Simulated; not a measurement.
# GaP2H (singlet): RKS PBE0, RPA-PBE over vertical spin and charge gaps and displaced geometries, cc-pVDZ

How well do these functionals follow the top wave-function level for GaP2H (singlet) over vertical spin and charge gaps and displaced geometries?

Program: an electronic-structure code, Gaussian basis. Level of theory: cc-pVDZ, all electrons in the functionals, frozen cores in the correlation of double hybrids and RPA. These are calculated values, not measurements.

The runs, in order: RKS PBE0, RPA-PBE, at charge 0, singlet; charge 0, triplet; charge 1, doublet; displaced geometry v1; displaced geometry v2 (not every functional at every point).

23 further runs of the same task are left out: 5 for a known fault of the program, 7 that didn't finish, 11 set aside as unsound or not needed.

### 1 The geometry

The geometry is a PBE0/def2-TZVP stationary point (not a proven minimum). No spin-orbit coupling is included. The filled d shell of Ga may be among the frozen orbitals whatever the setting's name suggests; the logs give the count.

4 atoms, charge 0, spin multiplicity 1.

Atoms are counted from 1 here; the program's logs count them from 0.

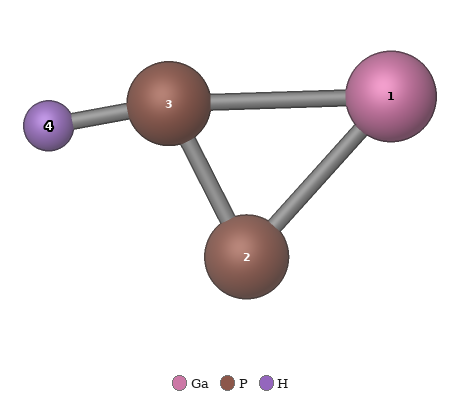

The structure; gallium pink, phosphorus brown, hydrogen purple; atoms are numbered from 1 in the order of the file.

No dispersion term is added.

The geometry shown and the zero of energy belong to the point charge 0, singlet. The yardstick, UCCSD(T), and other wave-function levels (R restricted, U unrestricted, valence and pair active spaces) come from earlier runs.

### 2 RKS PBE0, charge 0, singlet

in.yaml reads:

```yaml
crystal:
  periodic: [false, false, false]
  atoms:
    - {symbol: Ga, position_ang: [0.000000, -0.076559, 1.127333]}
    - {symbol: P, position_ang: [0.000000, 1.104224, -1.109985]}
    - {symbol: P, position_ang: [0.000000, -0.894896, -1.338266]}
    - {symbol: H, position_ang: [0.000000, -1.136760, -2.747692]}
basis:
  gaussian: {orbitals: cc-pVDZ}
hamiltonian: {xc: {name: PBE0}}
```

Started as:

```console
dft run in.yaml --threads 1 --pin off --events-out ev --progress --plain --max-ram 2393MiB
```

Standard output:

```text
Functional definition: PBE0
  name "PBE0"
  cite "Adamo & Barone, J. Chem. Phys. 110, 6158 (1999) doi:10.1063/1.478522"
  cite "Perdew, Burke & Ernzerhof, Phys. Rev. Lett. 77, 3865 (1996) doi:10.1103/PhysRevLett.77.3865"
  parent pbe
  parameter a = 0.25
  parameter kappa = 0.804
  parameter beta = 0.06672455060314922
  exchange = (1 - a)*pbe_x(kappa = kappa, mu = beta*pi^2/3) + a*exact_x
  correlation = pbe_c(beta = beta)
753 factors; integrals over basis functions are off by at most 1.2e-3 eV
mean field evaluation 1: about -70955.8310 eV, gradient 1.4e1 eV
mean field evaluation 2: about -70955.3330 eV, gradient 1.7e1 eV
mean field evaluation 4: about -70956.5475 eV, gradient 1.5e0 eV
mean field evaluation 8: about -70956.6493 eV, gradient 1.7e-1 eV
mean field evaluation 16: about -70956.6494 eV, gradient 3.1e-5 eV
mean field -70956.64942163 eV, -2607.6087701005 hartree, gradient 3.1e-5 eV, S^2 0.000000; 0 other end points of the search recorded, 0 dependent functions left out
reference -70956.64944435 eV, -2607.6087709353 hartree; 31, 31 occupied and 37, 37 virtual orbitals, 753 factors
Total energy: -70956.64944435 eV, -2607.6087709353 hartree
```

Wall time 2.1 s (1 thread of Arm Neoverse V2, shared host).

### 3 RKS PBE0, displaced geometry v1

in.yaml reads:

```yaml
crystal:
  periodic: [false, false, false]
  atoms:
    - {symbol: Ga, position_ang: [-0.010385, -0.082718, 1.142671]}
    - {symbol: P, position_ang: [-0.011219, 1.081922, -1.105801]}
    - {symbol: P, position_ang: [0.036745, -0.857888, -1.376695]}
    - {symbol: H, position_ang: [-0.066031, -1.162566, -2.756318]}
basis:
  gaussian: {orbitals: cc-pVDZ}
hamiltonian: {xc: {name: PBE0}}
```

The command is unchanged.

Standard output:

```text
Functional definition: PBE0
  name "PBE0"
  cite "Adamo & Barone, J. Chem. Phys. 110, 6158 (1999) doi:10.1063/1.478522"
  cite "Perdew, Burke & Ernzerhof, Phys. Rev. Lett. 77, 3865 (1996) doi:10.1103/PhysRevLett.77.3865"
  parent pbe
  parameter a = 0.25
  parameter kappa = 0.804
  parameter beta = 0.06672455060314922
  exchange = (1 - a)*pbe_x(kappa = kappa, mu = beta*pi^2/3) + a*exact_x
  correlation = pbe_c(beta = beta)
753 factors; integrals over basis functions are off by at most 9.8e-4 eV
mean field evaluation 1: about -70955.6586 eV, gradient 1.4e1 eV
mean field evaluation 2: about -70955.1709 eV, gradient 1.8e1 eV
mean field evaluation 4: about -70956.4571 eV, gradient 1.7e0 eV
mean field evaluation 8: about -70956.5661 eV, gradient 1.7e-1 eV
mean field evaluation 16: about -70956.5663 eV, gradient 1.8e-5 eV
mean field -70956.56627482 eV, -2607.6057145116 hartree, gradient 1.8e-5 eV, S^2 0.000000; 0 other end points of the search recorded, 0 dependent functions left out
reference -70956.56629752 eV, -2607.6057153457 hartree; 31, 31 occupied and 37, 37 virtual orbitals, 753 factors
Total energy: -70956.56629752 eV, -2607.6057153457 hartree
```

Wall time 2.1 s (1 thread of Arm Neoverse V2, shared host).

From charge 0, singlet: +1.9 kcal/mol.

### 4 RKS PBE0, displaced geometry v2

in.yaml reads:

```yaml
crystal:
  periodic: [false, false, false]
  atoms:
    - {symbol: Ga, position_ang: [0.059132, -0.072297, 1.123665]}
    - {symbol: P, position_ang: [-0.105742, 1.116860, -1.102059]}
    - {symbol: P, position_ang: [-0.029122, -0.914684, -1.338520]}
    - {symbol: H, position_ang: [0.053987, -1.211817, -2.729732]}
basis:
  gaussian: {orbitals: cc-pVDZ}
hamiltonian: {xc: {name: PBE0}}
```

Same command.

Standard output:

```text
Functional definition: PBE0
  name "PBE0"
  cite "Adamo & Barone, J. Chem. Phys. 110, 6158 (1999) doi:10.1063/1.478522"
  cite "Perdew, Burke & Ernzerhof, Phys. Rev. Lett. 77, 3865 (1996) doi:10.1103/PhysRevLett.77.3865"
  parent pbe
  parameter a = 0.25
  parameter kappa = 0.804
  parameter beta = 0.06672455060314922
  exchange = (1 - a)*pbe_x(kappa = kappa, mu = beta*pi^2/3) + a*exact_x
  correlation = pbe_c(beta = beta)
753 factors; integrals over basis functions are off by at most 1.1e-3 eV
mean field evaluation 1: about -70955.8961 eV, gradient 1.3e1 eV
mean field evaluation 2: about -70955.4731 eV, gradient 1.6e1 eV
mean field evaluation 4: about -70956.5447 eV, gradient 1.5e0 eV
mean field evaluation 8: about -70956.6421 eV, gradient 3.6e-2 eV
mean field evaluation 16: about -70956.6421 eV, gradient 1.8e-5 eV
mean field -70956.64214235 eV, -2607.6085025920 hartree, gradient 1.8e-5 eV, S^2 0.000000; 0 other end points of the search recorded, 0 dependent functions left out
reference -70956.64216505 eV, -2607.6085034262 hartree; 31, 31 occupied and 37, 37 virtual orbitals, 753 factors
Total energy: -70956.64216505 eV, -2607.6085034262 hartree
```

Wall time 2.3 s (1 thread of Arm Neoverse V2, shared host).

From charge 0, singlet: +0.2 kcal/mol.

### 5 RPA-PBE, charge 0, singlet

in.yaml reads:

```yaml
crystal:
  periodic: [false, false, false]
  atoms:
    - {symbol: Ga, position_ang: [0.000000, -0.076559, 1.127333]}
    - {symbol: P, position_ang: [0.000000, 1.104224, -1.109985]}
    - {symbol: P, position_ang: [0.000000, -0.894896, -1.338266]}
    - {symbol: H, position_ang: [0.000000, -1.136760, -2.747692]}
basis:
  gaussian: {orbitals: cc-pVDZ}
magnetization: {spin_polarized: true, initial_magnetization: 0}
hamiltonian: {xc: {name: PBE}}
correlation: {method: rpa, electrons: outside_noble_gas}
```

Same command.

Standard output:

```text
Functional definition: PBE
  name "PBE"
  cite "Perdew, Burke & Ernzerhof, Phys. Rev. Lett. 77, 3865 (1996) doi:10.1103/PhysRevLett.77.3865"
  parent pbe
  parameter kappa = 0.804
  parameter beta = 0.06672455060314922
  exchange = pbe_x(kappa = kappa, mu = beta*pi^2/3)
  correlation = pbe_c(beta = beta)
753 factors; integrals over basis functions are off by at most 1.2e-3 eV
mean field evaluation 1: about -70952.8801 eV, gradient 1.3e1 eV
mean field evaluation 2: about -70952.8772 eV, gradient 1.3e1 eV
mean field evaluation 4: about -70953.9505 eV, gradient 5.1e0 eV
mean field evaluation 8: about -70954.1914 eV, gradient 2.6e-1 eV
mean field evaluation 16: about -70954.1917 eV, gradient 2.5e-5 eV
mean field evaluation 32: about -70949.5397 eV, gradient 1.6e-6 eV
mean field evaluation 64: about -70954.0070 eV, gradient 2.0e0 eV
mean field -70954.19172616 eV, -2607.5184514580 hartree, gradient 9.2e-7 eV, S^2 0.000000; 8 other end points of the search recorded, 0 dependent functions left out
24 core orbitals not correlated: weight in the atoms' cores, before any rotation towards them, 0.991 or more for the frozen orbitals, at most 0.011 for the correlated occupied ones
reference -70891.68476772 eV, -2605.2213631038 hartree; 7, 7 occupied and 37, 37 virtual orbitals, 753 factors
Total energy: -70905.03832795 eV, -2605.7120973912 hartree
```

Wall time 14 s (1 thread of Arm Neoverse V2, shared host).

From the report: ⟨S²⟩ of the determinant 0.000 (pure singlet: 0.00).

### 6 RPA-PBE, charge 0, triplet

Changes to in.yaml since step 5:

```diff
@@ -9,3 +9,3 @@
   gaussian: {orbitals: cc-pVDZ}
-magnetization: {spin_polarized: true, initial_magnetization: 0}
+magnetization: {spin_polarized: true, initial_magnetization: 2}
 hamiltonian: {xc: {name: PBE}}
```

The command is unchanged.

Standard output:

```text
Functional definition: PBE
  name "PBE"
  cite "Perdew, Burke & Ernzerhof, Phys. Rev. Lett. 77, 3865 (1996) doi:10.1103/PhysRevLett.77.3865"
  parent pbe
  parameter kappa = 0.804
  parameter beta = 0.06672455060314922
  exchange = pbe_x(kappa = kappa, mu = beta*pi^2/3)
  correlation = pbe_c(beta = beta)
753 factors; integrals over basis functions are off by at most 1.2e-3 eV
mean field evaluation 1: about -70949.8826 eV, gradient 1.8e1 eV
mean field evaluation 2: about -70949.8796 eV, gradient 1.8e1 eV
mean field evaluation 4: about -70952.5739 eV, gradient 6.0e0 eV
mean field evaluation 8: about -70952.8535 eV, gradient 1.9e-1 eV
mean field evaluation 16: about -70952.8536 eV, gradient 1.6e-4 eV
mean field evaluation 32: about -70952.8536 eV, gradient 2.1e-5 eV
mean field evaluation 64: about -70952.6078 eV, gradient 4.8e0 eV
mean field evaluation 96: about -70952.4426 eV, gradient 1.9e0 eV
mean field evaluation 128: about -70948.3948 eV, gradient 8.1e0 eV
mean field -70952.85363208 eV, -2607.4692774074 hartree, gradient 2.4e-6 eV, S^2 2.009330; 10 other end points of the search recorded, 0 dependent functions left out
24 core orbitals not correlated: weight in the atoms' cores, before any rotation towards them, 0.992 or more for the frozen orbitals, at most 0.007 for the correlated occupied ones
reference -70890.72962048 eV, -2605.1862620902 hartree; 8, 6 occupied and 36, 38 virtual orbitals, 753 factors
Total energy: -70903.51503956 eV, -2605.6561175753 hartree
```

Run time: 19 s. Hardware: 1 thread of Arm Neoverse V2, shared host.

From the report: ⟨S²⟩ of the determinant 2.009 (pure triplet: 2.00).

From charge 0, singlet: +35.1 kcal/mol.

### 7 RPA-PBE, charge 1, doublet

Changes to in.yaml since step 6:

```diff
@@ -9,3 +9,4 @@
   gaussian: {orbitals: cc-pVDZ}
-magnetization: {spin_polarized: true, initial_magnetization: 2}
+total_charge: 1
+magnetization: {spin_polarized: true, initial_magnetization: 1}
 hamiltonian: {xc: {name: PBE}}
```

The command is unchanged.

Standard output:

```text
Functional definition: PBE
  name "PBE"
  cite "Perdew, Burke & Ernzerhof, Phys. Rev. Lett. 77, 3865 (1996) doi:10.1103/PhysRevLett.77.3865"
  parent pbe
  parameter kappa = 0.804
  parameter beta = 0.06672455060314922
  exchange = pbe_x(kappa = kappa, mu = beta*pi^2/3)
  correlation = pbe_c(beta = beta)
753 factors; integrals over basis functions are off by at most 1.2e-3 eV
mean field evaluation 1: about -70939.9614 eV, gradient 2.7e1 eV
mean field evaluation 2: about -70939.9577 eV, gradient 2.7e1 eV
mean field evaluation 4: about -70945.6726 eV, gradient 1.0e1 eV
mean field evaluation 8: about -70946.5030 eV, gradient 2.2e-1 eV
mean field evaluation 16: about -70946.5028 eV, gradient 2.8e-4 eV
mean field evaluation 32: about -70944.3116 eV, gradient 9.2e0 eV
mean field evaluation 64: about -70944.7379 eV, gradient 2.6e0 eV
mean field -70946.50277119 eV, -2607.2358875744 hartree, gradient 5.9e-6 eV, S^2 0.758533; 3 other end points of the search recorded, 0 dependent functions left out
24 core orbitals not correlated: weight in the atoms' cores, before any rotation towards them, 0.988 or more for the frozen orbitals, at most 0.011 for the correlated occupied ones
reference -70884.81859463 eV, -2604.9690358970 hartree; 7, 6 occupied and 37, 38 virtual orbitals, 753 factors
Total energy: -70897.41185046 eV, -2605.4318295127 hartree
```

It took 7.5 s on 1 thread of Arm Neoverse V2, shared host.

From the report: ⟨S²⟩ of the determinant 0.759 (pure doublet: 0.75).

From charge 0, singlet: +175.9 kcal/mol.

### 8 RPA-PBE, displaced geometry v1

in.yaml reads:

```yaml
crystal:
  periodic: [false, false, false]
  atoms:
    - {symbol: Ga, position_ang: [-0.010385, -0.082718, 1.142671]}
    - {symbol: P, position_ang: [-0.011219, 1.081922, -1.105801]}
    - {symbol: P, position_ang: [0.036745, -0.857888, -1.376695]}
    - {symbol: H, position_ang: [-0.066031, -1.162566, -2.756318]}
basis:
  gaussian: {orbitals: cc-pVDZ}
magnetization: {spin_polarized: true, initial_magnetization: 0}
hamiltonian: {xc: {name: PBE}}
correlation: {method: rpa, electrons: outside_noble_gas}
```

Same command.

Standard output:

```text
Functional definition: PBE
  name "PBE"
  cite "Perdew, Burke & Ernzerhof, Phys. Rev. Lett. 77, 3865 (1996) doi:10.1103/PhysRevLett.77.3865"
  parent pbe
  parameter kappa = 0.804
  parameter beta = 0.06672455060314922
  exchange = pbe_x(kappa = kappa, mu = beta*pi^2/3)
  correlation = pbe_c(beta = beta)
753 factors; integrals over basis functions are off by at most 9.8e-4 eV
mean field evaluation 1: about -70952.6247 eV, gradient 1.4e1 eV
mean field evaluation 2: about -70952.6225 eV, gradient 1.4e1 eV
mean field evaluation 4: about -70953.9020 eV, gradient 4.1e0 eV
mean field evaluation 8: about -70954.0790 eV, gradient 3.8e-2 eV
mean field evaluation 16: about -70954.0787 eV, gradient 5.6e-6 eV
mean field evaluation 32: about -70949.4683 eV, gradient 2.6e0 eV
mean field -70954.07869740 eV, -2607.5142977274 hartree, gradient 5.6e-6 eV, S^2 0.000000; 4 other end points of the search recorded, 0 dependent functions left out
24 core orbitals not correlated: weight in the atoms' cores, before any rotation towards them, 0.991 or more for the frozen orbitals, at most 0.011 for the correlated occupied ones
reference -70891.66494014 eV, -2605.2206344538 hartree; 7, 7 occupied and 37, 37 virtual orbitals, 753 factors
Total energy: -70904.91841480 eV, -2605.7076906639 hartree
```

Wall time 5.5 s (1 thread of Arm Neoverse V2, shared host).

From the report: ⟨S²⟩ of the determinant 0.000 (pure singlet: 0.00).

From charge 0, singlet: +2.8 kcal/mol.

### 9 RPA-PBE, displaced geometry v2

in.yaml reads:

```yaml
crystal:
  periodic: [false, false, false]
  atoms:
    - {symbol: Ga, position_ang: [0.059132, -0.072297, 1.123665]}
    - {symbol: P, position_ang: [-0.105742, 1.116860, -1.102059]}
    - {symbol: P, position_ang: [-0.029122, -0.914684, -1.338520]}
    - {symbol: H, position_ang: [0.053987, -1.211817, -2.729732]}
basis:
  gaussian: {orbitals: cc-pVDZ}
magnetization: {spin_polarized: true, initial_magnetization: 0}
hamiltonian: {xc: {name: PBE}}
correlation: {method: rpa, electrons: outside_noble_gas}
```

The command is unchanged.

Standard output:

```text
Functional definition: PBE
  name "PBE"
  cite "Perdew, Burke & Ernzerhof, Phys. Rev. Lett. 77, 3865 (1996) doi:10.1103/PhysRevLett.77.3865"
  parent pbe
  parameter kappa = 0.804
  parameter beta = 0.06672455060314922
  exchange = pbe_x(kappa = kappa, mu = beta*pi^2/3)
  correlation = pbe_c(beta = beta)
753 factors; integrals over basis functions are off by at most 1.1e-3 eV
mean field evaluation 1: about -70952.9994 eV, gradient 1.3e1 eV
mean field evaluation 2: about -70952.9967 eV, gradient 1.3e1 eV
mean field evaluation 4: about -70953.9548 eV, gradient 5.2e0 eV
mean field evaluation 8: about -70954.2008 eV, gradient 3.6e-2 eV
mean field evaluation 16: about -70954.2005 eV, gradient 4.5e-6 eV
mean field evaluation 32: about -70954.1989 eV, gradient 2.0e-1 eV
mean field -70954.20048772 eV, -2607.5187734393 hartree, gradient 4.4e-6 eV, S^2 0.000000; 4 other end points of the search recorded, 0 dependent functions left out
24 core orbitals not correlated: weight in the atoms' cores, before any rotation towards them, 0.992 or more for the frozen orbitals, at most 0.010 for the correlated occupied ones
reference -70891.65968731 eV, -2605.2204414157 hartree; 7, 7 occupied and 37, 37 virtual orbitals, 753 factors
Total energy: -70905.06660588 eV, -2605.7131365857 hartree
```

Wall time 6 s (1 thread of Arm Neoverse V2, shared host).

From the report: ⟨S²⟩ of the determinant 0.000 (pure singlet: 0.00).

From charge 0, singlet: -0.7 kcal/mol.

### 10 The comparison

No level is safe as a reference over these points; UCCSD(T) serves as a yardstick only. It comes from earlier runs at the same points. Energies in kcal/mol, counted from charge 0, singlet; blanks weren't run or aren't comparable.

```csv
level,singlet to triplet,ionisation to the doublet cation,displacement v1,displacement v2
UCCSD(T),35.0,173.0,2.5,-0.5
RKS PBE0,,,1.9,0.2
RPA-PBE,35.1,175.9,2.8,-0.7
```

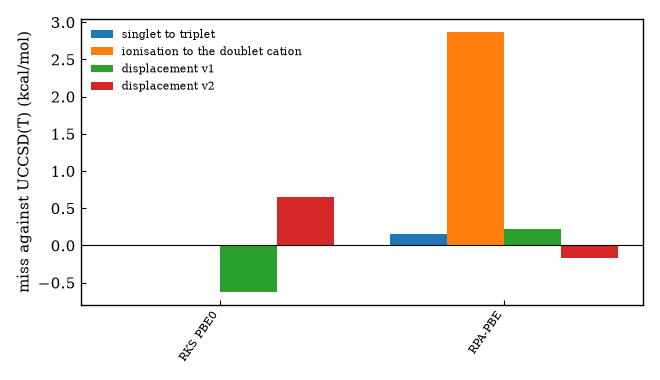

Misses of the gaps against UCCSD(T).

Largest miss and mean time a point (UCCSD(T) took 31 s a point; shared hosts):

```csv
level,largest miss (kcal/mol),where,time a point
RKS PBE0,+0.7,displacement v2,2.2 s
RPA-PBE,+2.9,ionisation to the doublet cation,10 s
```

### 11 What came out

| quantity | value |
| --- | --- |
| singlet to triplet, UCCSD(T) | 35.0 kcal/mol |
| ionisation to the doublet cation, UCCSD(T) | 173.0 kcal/mol |
| displacement v1, UCCSD(T) | 2.5 kcal/mol |
| displacement v2, UCCSD(T) | -0.5 kcal/mol |
| largest miss, RKS PBE0 | +0.7 kcal/mol (displacement v2) |
| largest miss, RPA-PBE | +2.9 kcal/mol (ionisation to the doublet cation) |

In words: Misses are known at 4 of 4 points at best, and only functionals with that many are ranked. RPA-PBE strays by up to 2.9 kcal/mol, at ionisation to the doublet cation. Functionals and the yardstick converge differently with the basis, so part of each miss in cc-pVDZ is the basis. The yardstick itself may be off where one determinant is a poor start.
